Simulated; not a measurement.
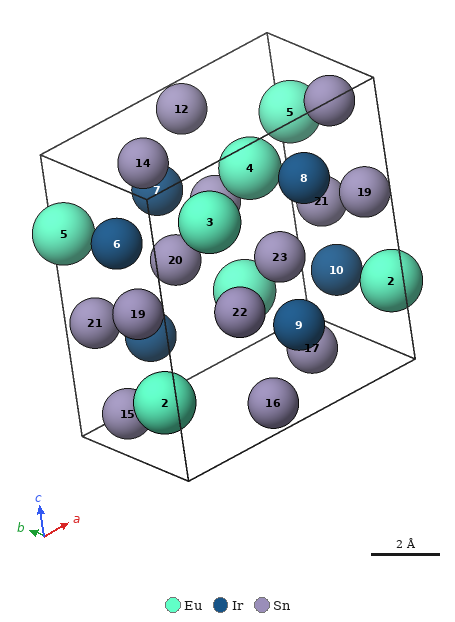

Fig. 1: The structure (spheres-only view of the cell of the calculation, seen slightly off an axis; atoms are numbered from 1 in the order of the input). An atom can appear more than once, as a periodic image.

# Eu5Sn12Ir6: single-point calculation (part 1 of 2)

Eu5Sn12Ir6 (defect cell, 23 atoms in the cell), computed with DFT, PBEsol, plane waves, PAW, spin-polarised.

The structure derives from a Materials Project entry. Figures and captions count atoms from 1; the log counts them from 0 in places.

**Input**
```yaml
crystal:
  lattice:
    - [6.5486733004, 5.4748147468, 0.0]
    - [6.5486733004, -5.4748147468, 0.0]
    - [4.3657822003, 0.0, -7.4589767215]
  atoms:
    - { symbol: Eu, position: [0.6786198765, 0.8200514755, 0.2517878561], spin: 7.32 }
    - { symbol: Eu, position: [0.0132818578, 0.1547134568, 0.2482121439], spin: 7.32 }
    - { symbol: Eu, position: [0.3173093948, 0.1825391733, 0.7527639993], spin: 7.32 }
    - { symbol: Eu, position: [0.65079416, 0.5160239385, 0.7472360007], spin: 7.32 }
    - { symbol: Eu, position: [0.9850655464, 0.848267787, 0.75], spin: 7.32 }
    - { symbol: Ir, position: [0.0381516185, 0.4608178528, 0.7537630968] }
    - { symbol: Ir, position: [0.3725154805, 0.7951817148, 0.7462369032] }
    - { symbol: Ir, position: [0.7067515609, 0.1265817724, 0.75] }
    - { symbol: Ir, position: [0.6295026163, 0.2038307171, 0.25] }
    - { symbol: Ir, position: [0.9541997857, 0.5416241069, 0.2505062998] }
    - { symbol: Ir, position: [0.2917092264, 0.8791335476, 0.2494937002] }
    - { symbol: Sn, position: [0.5293811017, 0.8146829945, 0.9631649671] }
    - { symbol: Sn, position: [0.8720115437, 0.1617764888, 0.947495457] }
    - { symbol: Sn, position: [0.2095924605, 0.4975868496, 0.9591800732] }
    - { symbol: Sn, position: [0.1322666646, 0.8333647675, 0.0499156182] }
    - { symbol: Sn, position: [0.4647997204, 0.1741412695, 0.0479948964] }
    - { symbol: Sn, position: [0.7916005612, 0.5040165493, 0.0494746536] }
    - { symbol: Sn, position: [0.6715568445, 0.9613217897, 0.552504543] }
    - { symbol: Sn, position: [0.0186503389, 0.3039522317, 0.5368350329] }
    - { symbol: Sn, position: [0.3357464837, 0.6237408729, 0.5408199268] }
    - { symbol: Sn, position: [0.9999685658, 0.7010666687, 0.4500843818] }
    - { symbol: Sn, position: [0.3293167841, 0.0417327721, 0.4505253464] }
    - { symbol: Sn, position: [0.6591920638, 0.3685336129, 0.4520051036] }
basis:
  ecutwfc: 420
  xc_grid: 2
kpoints:
  mp_grid: { grid: [2, 2, 2], shift: [0.0, 0.0, 0.0] }
hamiltonian:
  xc: pbesol
scf:
  occupations: { method: gaussian, width: 0.05 }
  lower_state_search: "off"
output:
  forces: true
  eigenvalues: true
magnetization:
  spin_polarized: true
```

Machine: 8 threads of Intel Xeon (Granite Rapids), 32 GiB of memory available, shared host.

Launched with:
```bash
dft run input.yaml --threads 8 --pin off --max-ram 14336MiB --backend cpu --events-out ev --progress --plain --runs-dir out
```

**The program's output**
```
Engine: dft, x86_64-unknown-linux-gnu
Pseudopotentials: kind: paw
Pseudopotential: Eu, paw, valence charge 17, recommended cutoff 420 eV (normal), Eu.paw
Pseudopotential: Ir, paw, valence charge 17, recommended cutoff 420 eV (normal), Ir.paw
Pseudopotential: Sn, paw, valence charge 14, recommended cutoff 420 eV (normal), Sn.paw
Functional definition: PBEsol
  exchange = pbesol_x
  correlation = pbesol_c
Crystal: 23 atoms, lattice volume = 534.850 Å³
Basis set: ecut = 420 eV, 10429 PW (Γ), exchange–correlation on 120×120×120 points (8 copies of the dense FFT grid, shifted against one another)
Bands: 235, of which v1, the nominal top of the filled ones, is band 178 counted from 1 (177 counted from 0)
Symmetry: 2 space group operations
Space group: C2 (ITA 5), of the structure as read, at distance tolerance 8.1e-5 Å
Magnetic group: BNS 5.13 (UNI 20), of the structure as read, at distance tolerance 8.1e-5 Å
k-points: 6 of 8
Non-local potential: Eu, projectors of the file, l = 0: 3, l = 1: 2, l = 2: 2, l = 3: 3
Non-local potential: Ir, projectors of the file, l = 0: 3, l = 1: 2, l = 2: 2, l = 3: 1
Non-local potential: Sn, projectors of the file, l = 0: 2, l = 1: 2, l = 2: 2, l = 3: 2
PAW form: soft (Blöchl's): semilocal exchange-correlation on the pseudo side does not see the compensation charge
PAW frozen core: Eu, regenerated for the run's functional, and the local potential with it (the file was generated under x = pbe(κ = 0.804, μ = 0.2195149727645171), c = pbe(β = 0.06672455060314922))
PAW frozen core: Ir, regenerated for the run's functional, and the local potential with it (the file was generated under x = pbe(κ = 0.804, μ = 0.2195149727645171), c = pbe(β = 0.06672455060314922))
PAW frozen core: Sn, regenerated for the run's functional, and the local potential with it (the file was generated under x = pbe(κ = 0.804, μ = 0.2195149727645171), c = pbe(β = 0.06672455060314922))
PAW one-centre angular grid: Eu, 590 points (default); XC on 64 Gauss nodes
PAW one-centre angular grid: Ir, 590 points (default); XC on 64 Gauss nodes
PAW one-centre angular grid: Sn, 590 points (default); XC on 64 Gauss nodes
Initial density: superposition of atomic densities (chi_scale 0.1, normalization cell)
Starting moments: Σ|m| = 36.6 μB on 5 of 23 sites
Initial wavefunctions: pseudopotential atomic-orbital guess
Functional: x = pbesol(κ = 0.804, μ = 0.12345679012345678), c = pbesol(β = 0.046)
SCF iter   1: F=—  HF=-185521.858853 eV  |F-HF|=—  |Δ(HF+E_count)|=         —  Δρ=1.89e-1 (↑1.89e-1 ↓1.44e-1)  dr2=3.53e1  dr2_m=1.34e2  M=36.913 μB ∫|m|=37.727 μB  β_m=1.00  ethr=3.10e-3  ⟨swp⟩=5.9  Hψ=10406  notcnv=0  defer=18
preconditioner: auto → Kerker (q_TF=auto, 2.548 Å⁻¹)  [metal: Δε(μ)=0.021 eV  Ē_g=14.346 eV  σ=0.050 eV  W_gap=0.23  n_scr=158 (ndim 8)  ℏωp=27.7 eV  f_vac=0.015  D(μ)=10.26/eV (n_scr^D=58)]
spin=Collinear: Kerker preconditioning applied to the charge; magnetization (m = ρ↑ − ρ↓) channel mixes plain (no charge-response kernel on spin).
SCF iter   2: F=—  HF=-185488.580400 eV  |F-HF|=—  |Δ(HF+E_count)|=    3.33e1  Δρ=2.11e-2 (↑2.11e-2 ↓1.92e-2)  dr2=1.09e1  dr2_m=1.04e0  M=35.258 μB ∫|m|=35.957 μB  β_m=1.00  ethr=3.10e-3  ⟨swp⟩=2.8  Hψ=6406  notcnv=0  defer=428
SCF iter   3: F=—  HF=-185501.637556 eV  |F-HF|=—  |Δ(HF+E_count)|=    1.31e1  Δρ=1.60e-2 (↑1.60e-2 ↓9.47e-3)  dr2=5.05e0  dr2_m=1.56e-1  M=35.423 μB ∫|m|=36.078 μB  β_m=1.00  ethr=3.08e-3  ⟨swp⟩=3.7  Hψ=4133  notcnv=0  defer=432
SCF iter   4: F=—  HF=-185513.959138 eV  |F-HF|=—  |Δ(HF+E_count)|=    1.23e1  Δρ=2.75e-2 (↑2.75e-2 ↓6.84e-3)  dr2=4.06e0  dr2_m=1.09e0  M=33.611 μB ∫|m|=34.252 μB  β_m=0.30  ethr=1.42e-3  ⟨swp⟩=5.3  Hψ=5205  notcnv=0  defer=430
SCF iter   5: F=—  HF=-185521.561529 eV  |F-HF|=—  |Δ(HF+E_count)|=    7.60e0  Δρ=2.38e-2 (↑2.38e-2 ↓5.40e-3)  dr2=4.45e0  dr2_m=5.08e-1  M=35.445 μB ∫|m|=36.049 μB  β_m=1.00  ethr=1.14e-3  ⟨swp⟩=3.3  Hψ=4896  notcnv=0  defer=408
SCF iter   6: F=—  HF=-185524.553639 eV  |F-HF|=—  |Δ(HF+E_count)|=    2.99e0  Δρ=1.60e-2 (↑1.60e-2 ↓3.86e-3)  dr2=2.02e0  dr2_m=2.37e-1  M=35.346 μB ∫|m|=35.819 μB  β_m=1.00  ethr=1.14e-3  ⟨swp⟩=4.1  Hψ=6436  notcnv=0  defer=408
SCF iter   7: F=—  HF=-185525.835798 eV  |F-HF|=—  |Δ(HF+E_count)|=    1.28e0  Δρ=5.83e-2 (↑5.83e-2 ↓3.62e-3)  dr2=2.11e1  dr2_m=4.25e0  M=32.640 μB ∫|m|=33.217 μB  β_m=0.30  ethr=5.69e-4  ⟨swp⟩=6.2  Hψ=5381  notcnv=0  defer=427
SCF iter   8: F=—  HF=-185525.951566 eV  |F-HF|=—  |Δ(HF+E_count)|=   1.16e-1  Δρ=2.70e-2 (↑2.70e-2 ↓7.03e-3)  dr2=4.37e0  dr2_m=1.08e0  M=33.864 μB ∫|m|=34.371 μB  β_m=0.30  ethr=5.69e-4  ⟨swp⟩=4.3  Hψ=5236  notcnv=0  defer=413
SCF iter   9: F=—  HF=-185526.305159 eV  |F-HF|=—  |Δ(HF+E_count)|=   3.54e-1  Δρ=4.59e-2 (↑4.59e-2 ↓6.28e-3)  dr2=1.40e1  dr2_m=2.62e0  M=33.164 μB ∫|m|=33.755 μB  β_m=0.30  ethr=5.69e-4  ⟨swp⟩=4.9  Hψ=4406  notcnv=0  defer=412
SCF iter  10: F=—  HF=-185526.251018 eV  |F-HF|=—  |Δ(HF+E_count)|=   5.41e-2  Δρ=1.60e-2 (↑1.60e-2 ↓7.44e-3)  dr2=6.57e-1  dr2_m=6.43e-1  M=35.189 μB ∫|m|=35.559 μB  β_m=1.00  ethr=5.69e-4  ⟨swp⟩=5.1  Hψ=5080  notcnv=0  defer=416
SCF iter  11: F=—  HF=-185526.318251 eV  |F-HF|=—  |Δ(HF+E_count)|=   6.72e-2  Δρ=1.54e-2 (↑1.54e-2 ↓1.64e-3)  dr2=1.57e0  dr2_m=2.65e-1  M=35.350 μB ∫|m|=35.796 μB  β_m=1.00  ethr=1.85e-4  ⟨swp⟩=4.0  Hψ=4257  notcnv=0  defer=427
SCF iter  12: F=—  HF=-185526.388204 eV  |F-HF|=—  |Δ(HF+E_count)|=   7.00e-2  Δρ=1.32e-2 (↑1.32e-2 ↓1.97e-3)  dr2=1.24e0  dr2_m=1.84e-1  M=35.297 μB ∫|m|=35.715 μB  β_m=1.00  ethr=1.85e-4  ⟨swp⟩=4.2  Hψ=2937  notcnv=0  defer=423
SCF iter  13: F=—  HF=-185526.337980 eV  |F-HF|=—  |Δ(HF+E_count)|=   5.02e-2  Δρ=9.67e-3 (↑9.67e-3 ↓1.30e-3)  dr2=6.84e-1  dr2_m=1.11e-1  M=34.860 μB ∫|m|=35.221 μB  β_m=0.30  ethr=1.85e-4  ⟨swp⟩=5.1  Hψ=3818  notcnv=0  defer=419
Mixer restart at iter 13: flushing history
spin-set hold released at iteration 13 (site moments contracting): the magnetisation degrees of freedom join the quasi-Newton model from the next iteration; the mixer history was flushed
SCF iter  14: F=—  HF=-185526.509776 eV  |F-HF|=—  |Δ(HF+E_count)|=   1.72e-1  Δρ=3.51e-2 (↑3.51e-2 ↓1.45e-3)  dr2=7.69e0  dr2_m=1.55e0  M=34.114 μB ∫|m|=34.591 μB  β_m=0.10  ethr=1.85e-4  ⟨swp⟩=5.8  Hψ=4752  notcnv=0  defer=421  recentre
SCF iter  15: F=—  HF=-185526.333237 eV  |F-HF|=—  |Δ(HF+E_count)|=   1.77e-1  Δρ=5.80e-3 (↑5.80e-3 ↓1.20e-3)  dr2=2.80e-1  dr2_m=3.69e-2  M=35.128 μB ∫|m|=35.478 μB  β_m=0.12  ethr=1.85e-4  ⟨swp⟩=4.6  Hψ=3843  notcnv=0  defer=421
SCF iter  16: F=—  HF=-185526.327788 eV  |F-HF|=—  |Δ(HF+E_count)|=   5.45e-3  Δρ=3.28e-3 (↑3.28e-3 ↓1.07e-3)  dr2=1.07e-1  dr2_m=1.15e-2  M=35.097 μB ∫|m|=35.446 μB  β_m=0.10  ethr=7.90e-5  ⟨swp⟩=4.1  Hψ=3190  notcnv=0  defer=422
SCF iter  17: F=—  HF=-185526.329743 eV  |F-HF|=—  |Δ(HF+E_count)|=   1.96e-3  Δρ=4.66e-3 (↑4.66e-3 ↓9.74e-4)  dr2=1.50e-1  dr2_m=2.89e-2  M=34.975 μB ∫|m|=35.321 μB  β_m=0.03  ethr=3.02e-5  ⟨swp⟩=3.1  Hψ=2975  notcnv=0  defer=416
SCF iter  18: F=—  HF=-185526.327057 eV  |F-HF|=—  |Δ(HF+E_count)|=   2.69e-3  Δρ=1.22e-3 (↑1.22e-3 ↓9.38e-4)  dr2=5.79e-3  dr2_m=5.02e-3  M=34.949 μB ∫|m|=35.298 μB  β_m=0.14  ethr=3.02e-5  ⟨swp⟩=4.3  Hψ=2885  notcnv=0  defer=416
SCF iter  19: F=—  HF=-185526.334742 eV  |F-HF|=—  |Δ(HF+E_count)|=   7.69e-3  Δρ=4.23e-3 (↑4.23e-3 ↓8.21e-4)  dr2=7.52e-2  dr2_m=2.74e-2  M=34.781 μB ∫|m|=35.142 μB  β_m=0.26  ethr=1.63e-6  ⟨swp⟩=3.1  Hψ=4231  notcnv=0  defer=415
SCF iter  20: F=—  HF=-185526.340200 eV  |F-HF|=—  |Δ(HF+E_count)|=   5.46e-3  Δρ=4.41e-3 (↑4.41e-3 ↓5.79e-4)  dr2=9.48e-2  dr2_m=2.71e-2  M=34.774 μB ∫|m|=35.136 μB  β_m=0.44  ethr=1.63e-6  ⟨swp⟩=2.9  Hψ=4681  notcnv=0  defer=422
SCF iter  21: F=—  HF=-185526.345392 eV  |F-HF|=—  |Δ(HF+E_count)|=   5.19e-3  Δρ=5.11e-3 (↑5.11e-3 ↓4.02e-4)  dr2=1.57e-1  dr2_m=3.22e-2  M=34.725 μB ∫|m|=35.091 μB  β_m=0.72  ethr=1.63e-6  ⟨swp⟩=3.4  Hψ=4622  notcnv=0  defer=421
SCF iter  22: F=—  HF=-185526.340350 eV  |F-HF|=—  |Δ(HF+E_count)|=   5.04e-3  Δρ=1.46e-3 (↑1.46e-3 ↓1.39e-4)  dr2=1.25e-2  dr2_m=2.68e-3  M=35.004 μB ∫|m|=35.347 μB  β_m=0.84  ethr=1.63e-6  ⟨swp⟩=3.9  Hψ=4754  notcnv=0  defer=422
SCF iter  23: F=—  HF=-185526.340018 eV  |F-HF|=—  |Δ(HF+E_count)|=   3.32e-4  Δρ=7.83e-4 (↑7.83e-4 ↓7.28e-5)  dr2=4.01e-3  dr2_m=7.52e-4  M=34.981 μB ∫|m|=35.323 μB  β_m=0.92  ethr=1.63e-6  ⟨swp⟩=1.7  Hψ=2789  notcnv=0  defer=420
SCF iter  24: F=—  HF=-185526.339895 eV  |F-HF|=—  |Δ(HF+E_count)|=   1.23e-4  Δρ=2.28e-4 (↑2.28e-4 ↓4.21e-5)  dr2=4.75e-4  dr2_m=6.10e-5  M=34.962 μB ∫|m|=35.305 μB  β_m=0.77  ethr=1.13e-6  ⟨swp⟩=1.8  Hψ=2417  notcnv=0  defer=420
SCF iter  25: F=—  HF=-185526.339907 eV  |F-HF|=—  |Δ(HF+E_count)|=   1.15e-5  Δρ=2.88e-4 (↑2.88e-4 ↓3.15e-5)  dr2=5.63e-4  dr2_m=1.02e-4  M=34.947 μB ∫|m|=35.290 μB  β_m=0.83  ethr=1.34e-7  ⟨swp⟩=2.1  Hψ=2937  notcnv=0  defer=420
SCF iter  26: F=—  HF=-185526.339912 eV  |F-HF|=—  |Δ(HF+E_count)|=   5.00e-6  Δρ=1.90e-4 (↑1.90e-4 ↓2.52e-5)  dr2=2.36e-4  dr2_m=4.36e-5  M=34.949 μB ∫|m|=35.292 μB  β_m=0.71  ethr=1.34e-7  ⟨swp⟩=1.6  Hψ=2598  notcnv=0  defer=420
SCF iter  27: F=—  HF=-185526.339956 eV  |F-HF|=—  |Δ(HF+E_count)|=   4.46e-5  Δρ=4.20e-4 (↑4.20e-4 ↓1.58e-5)  dr2=1.13e-3  dr2_m=2.18e-4  M=34.946 μB ∫|m|=35.289 μB  β_m=0.40  ethr=6.66e-8  ⟨swp⟩=2.2  Hψ=3363  notcnv=0  defer=420  recentre
SCF iter  28: F=—  HF=-185526.339915 eV  |F-HF|=—  |Δ(HF+E_count)|=   4.14e-5  Δρ=8.76e-5 (↑8.76e-5 ↓1.00e-5)  dr2=5.29e-5  dr2_m=9.27e-6  M=34.953 μB ∫|m|=35.296 μB  β_m=0.45  ethr=6.66e-8  ⟨swp⟩=2.1  Hψ=3307  notcnv=0  defer=420
SCF iter  29: F=—  HF=-185526.339966 eV  |F-HF|=—  |Δ(HF+E_count)|=   5.13e-5  Δρ=2.87e-5 (↑2.87e-5 ↓4.16e-6)  dr2=5.40e-6  dr2_m=9.47e-7  M=34.952 μB ∫|m|=35.295 μB  β_m=0.59  ethr=1.49e-8  ⟨swp⟩=1.4  Hψ=2886  notcnv=0  defer=420
SCF iter  30: F=—  HF=-185526.339966 eV  |F-HF|=—  |Δ(HF+E_count)|=   2.04e-7  Δρ=1.03e-5 (↑1.03e-5 ↓1.34e-6)  dr2=7.55e-7  dr2_m=1.42e-7  M=34.953 μB ∫|m|=35.296 μB  β_m=0.57  ethr=1.52e-9  ⟨swp⟩=1.9  Hψ=3010  notcnv=0  defer=420
SCF iter  31: F=-185526.339966 eV  HF=-185526.339966 eV  |F-HF|=7.58e-8  |Δ(HF+E_count)|=   2.70e-8  Δρ=3.36e-6 (↑3.36e-6 ↓7.15e-7)  dr2=9.28e-8  dr2_m=1.42e-8  M=34.953 μB ∫|m|=35.296 μB  ethr=2.82e-11  ⟨swp⟩=12.2  Hψ=16194  notcnv=0
SCF 1 converged in 31 iterations: F = -185526.339966 eV  dr2 = 9.28e-8
  greatest PAW one-centre occupation: 1.000 electrons in one spin orbital (limit 2), on the Eu atom at site 1 (counted from 0), in its partial waves of l = 0
```

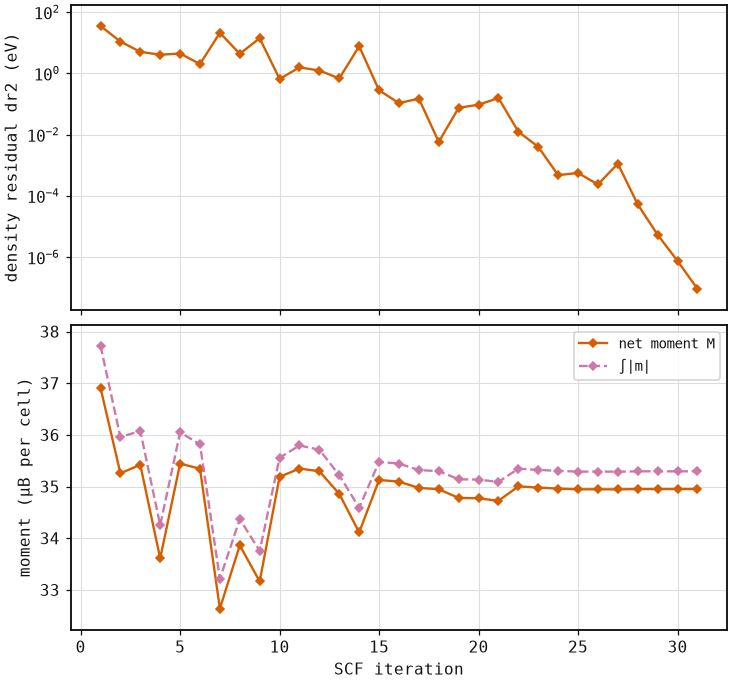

Fig. 2: Convergence of the self-consistent field: density residual dr2 and magnetic moment against the SCF iteration. The residual falls unevenly and jumps up by a factor of two or more 6 times on the way down. The net moment goes from 36.9 to 35.0 μB per cell.

```
SCF converged after 31 iterations
Magnetization: 34.9529 μB (194.9764 up, 160.0236 down)
Absolute magnetization: 35.3036 μB (∫|ρ↑−ρ↓|, with the PAW one-centre terms)
Spin contamination: 0.2196 ħ² per cell (⟨S²⟩ above its minimum at these occupations)
Per-site moments (μB) at R_I (Å): [(6.677359811929306, 1.2511946507934548), (6.677359811929296, 1.2511946507934548), (6.68825329255865, 1.2588966827934984), (6.688253292558655, 1.2588966827934986), (6.686504242599709, 1.2570669472204308), (-0.011624325398047478, 1.1208485567170468), (-0.0116243253980513, 1.1208485567170465), (-0.0021813115726120554, 1.1226873501087031), (-0.011960566846291184, 1.1251014819930447), (-0.015552129553790798, 1.1153230806409942), (-0.015552129553788778, 1.115323080640994), (0.008468903895771113, 1.115323080640994), (0.004471576761605837, 1.1226873501087038), (0.005781226681522818, 1.123509564744869), (0.002271711191738018, 1.1262469115806404), (0.004037633575591013, 1.1261804058279792), (0.005837986575486265, 1.1208485567170468), (0.004471576761608345, 1.1226873501087031), (0.008468903895772787, 1.1153230806409942), (0.005781226681523973, 1.1235095647448694), (0.002271711191735582, 1.1262469115806404), (0.005837986575485532, 1.1208485567170465), (0.0040376335755899564, 1.126180405827979)]
Free energy (F): -185526.339966 eV
Harris-Foulkes:  -185526.339966 eV  (|F-HF|=7.58e-8)
Internal energy: -185526.316412 eV  (E = F + TS)
E sigma→0 (E₀):  -185526.328189 eV
Entropy (-TS):   -0.023554 eV (-1.024 meV/atom)
Fermi energy:    14.085670 eV
--- Per-component energies (eV) ---
  E_band       = -1777.641801
  E_kinetic    = 7797.573581
  E_local      = -29781.815810  (includes V_loc(G=0)·N_el)
  E_nonlocal   = 2438.251164
  E_hartree    = 14283.460583
  E_xc         = -7044.076754
  E_vxc        = -3994.747619  (∫ρ·V_xc dr)
  E_paw        = -134760.576398  (= ΣΔE_a)
  E_vpaw       = -6803.810109  (= ΣTr[D̂ρ^β])
  E_aug_tail   = 0.000343  (compensation charges beyond the density's cutoff)
  E_ewald      = -38467.077062
  E_core_change = 7.943941  (= ΣΔE_core)
  E_smearing   = -0.023554  (= −TS)
  E_closure    = -0.000000  (closes the sum)
  Σ components = -185526.339966   (vs F -185526.339966, Δ=0.00e0)
--- Forces (eV/Å), atoms counted from 1 ---
  atom   1  Eu    -0.00187981    -0.01605756    -0.01537037
  atom   2  Eu     0.00187981    -0.01605756     0.01537037
  atom   3  Eu     0.01130435    -0.02789117     0.00070585
  atom   4  Eu    -0.01130435    -0.02789117    -0.00070585
  atom   5  Eu     0.00000000    -0.02748444     0.00000000
  atom   6  Ir     0.03169107     0.06631364     0.02446658
  atom   7  Ir    -0.03169107     0.06631364    -0.02446658
  atom   8  Ir     0.00000000     0.03648442     0.00000000
  atom   9  Ir     0.00000000     0.00881039     0.00000000
  atom  10  Ir     0.03561286     0.05846907    -0.00796375
  atom  11  Ir    -0.03561286     0.05846907     0.00796375
  atom  12  Sn     0.00895529    -0.02907783    -0.01041094
  atom  13  Sn     0.01576263     0.00958404    -0.09810919
  atom  14  Sn    -0.04662269    -0.03510952    -0.09192094
  atom  15  Sn     0.03011537    -0.02327524     0.11352324
  atom  16  Sn     0.02829787    -0.00488387     0.05043335
  atom  17  Sn    -0.01850814    -0.00695930     0.07200068
  atom  18  Sn    -0.01576263     0.00958404     0.09810919
  atom  19  Sn    -0.00895529    -0.02907783     0.01041094
  atom  20  Sn     0.04662269    -0.03510952     0.09192094
  atom  21  Sn    -0.03011537    -0.02327524    -0.11352324
  atom  22  Sn     0.01850814    -0.00695930    -0.07200068
  atom  23  Sn    -0.02829787    -0.00488387    -0.05043335
  max |Σ_I F_I| component: 3.49e-5 eV/Å
```

The run behind this (23 atoms in its input) needed 24 s (wall time) on 8 threads of Intel Xeon 6975P-C (Granite Rapids). The machine was shared, so the time is rough. The program was a development build.
